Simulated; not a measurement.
# The crystal structure of Rb₂PdCl₄

Rb₂PdCl₄ (space group P4/mmm, No. 123), with a = 7.368 Å and c = 4.454 Å. The picture shows the structure after relaxing cell and atoms with PBE.

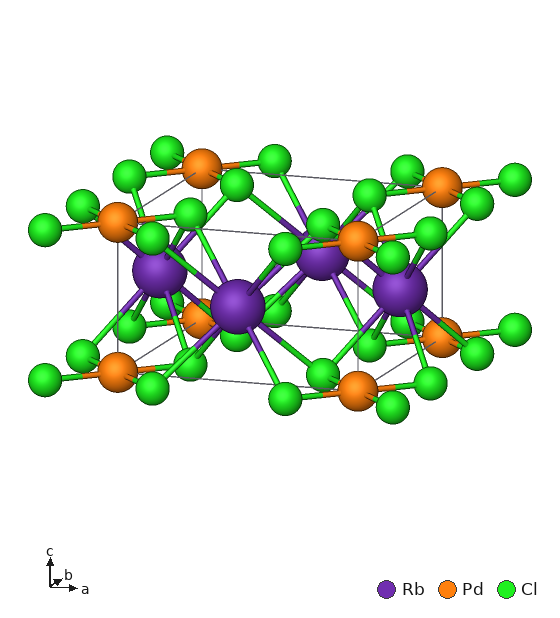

Thin lines mark the conventional cell. Atoms beyond the cell are drawn where they complete the neighbours of those inside.

Each Rb has eight Cl neighbours, 3.44 Å away. Around each Pd lie four Cl, in a flat square, 2.33 Å away. Each Cl is bound to one Pd and four Rb. Taken together, the bonds run through the whole crystal in three dimensions.

With 1 formula unit in a cell of 241.8 Å³ the density is 2.88 g/cm³. The run says nothing on whether this crystal structure is the stable one.

Cost of the run (cell relaxation, PBE, Rb2PdCl4, 7 atoms, k-mesh 4×4×6, cutoff 420 eV): 71 s of wall time on 1 thread of Arm Neoverse V1, shared host.
